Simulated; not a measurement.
## Run report: CH3BFN, single-point calculation

System: CH3BFN.
Method: RKS wB97X-V/def2-TZVPP.

The geometry comes from this level: PBE0-D4/def2-TZVP.

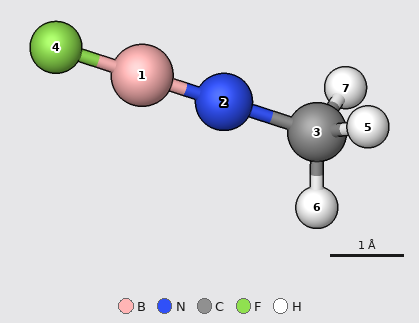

*The structure as given in the input (ball-and-stick view, seen at a tilt; atoms are numbered from 1 in the order of the input).*

Input:
```yaml
crystal:
  periodic: [false, false, false]
  atoms:
    - {symbol: B, position_ang: [0.091247, 0.240168, 0.868507]}
    - {symbol: N, position_ang: [-0.726424, -0.446076, 0.250861]}
    - {symbol: C, position_ang: [-1.657084, -1.227099, -0.451896]}
    - {symbol: F, position_ang: [0.952207, 0.962710, 1.518698]}
    - {symbol: H, position_ang: [-2.157039, -0.642995, -1.230938]}
    - {symbol: H, position_ang: [-1.172795, -2.080666, -0.936588]}
    - {symbol: H, position_ang: [-2.430145, -1.619542, 0.216275]}
basis:
  gaussian: {orbitals: def2-TZVPP}
hamiltonian: {xc: {name: wB97X-V}}
```

Run as:
```bash
dft run in.yaml --threads 4 --pin off --events-out ev --progress --plain --max-ram 9574MiB
```

Log:
```
Functional definition: wB97X-V
  name "wB97X-V"
  cite "Mardirossian & Head-Gordon, Phys. Chem. Chem. Phys. 16, 9904 (2014) doi:10.1039/C3CP54374A"
  cite "Becke, J. Chem. Phys. 107, 8554 (1997) doi:10.1063/1.475007"
  cite "Vydrov & Van Voorhis, J. Chem. Phys. 133, 244103 (2010) doi:10.1063/1.3521275"
  parameter omega = 0.3/bohr
  parameter cx = 0.167
  parameter cx1 = 0.603
  parameter cx2 = 1.194
  parameter css0 = 0.556
  parameter css1 = -0.257
  parameter cos0 = 1.219
  parameter cos1 = -1.850
  parameter b = 6.0
  parameter c = 0.01
  exchange = spin_sum(e_x_unif_sr(omega)*poly(b97_u_x, 1 - cx, cx1, cx2)) + cx*exact_x_sr(omega) + exact_x_lr(omega)
  correlation = spin_sum(e_c_pw_same_spin*poly(b97_u_same, css0, css1))
      + integral(e_c_pw_opposite_spin*poly(b97_u_opposite, cos0, cos1)) + vv10(b, c)
837 factors; their error is unknown
205 factors; integrals over basis functions are off by at most 1.6e-5 eV
mean field evaluation 1: about -5964.9250 eV, gradient 5.5e1 eV
mean field evaluation 2: about -5963.0523 eV, gradient 6.3e1 eV
mean field evaluation 4: about -5970.7076 eV, gradient 3.3e0 eV
mean field evaluation 8: about -5970.7294 eV, gradient 3.3e-2 eV
mean field evaluation 16: about -5970.7331 eV, gradient 3.5e-5 eV
mean field -5970.73311979 eV, -219.4203950441 hartree, gradient 3.5e-5 eV, S^2 0.000000; 0 other end points of the search recorded, 0 dependent functions left out
reference -5970.73311781 eV, -219.4203949714 hartree; 15, 15 occupied and 151, 151 virtual orbitals, 837 factors
Total energy: -5970.73311781 eV, -219.4203949714 hartree
```

Key numbers:

| quantity | value |
| --- | --- |
| outcome | converged |
| total energy | −5970.7331 eV |
| SCF solution under orbital rotations | stable |
| hardware | 4 threads of Arm Neoverse V1, 23 GiB of memory available, shared host |
| wall time | 3 s (CPU time 11 s) |
| peak memory | 0.47 GiB |
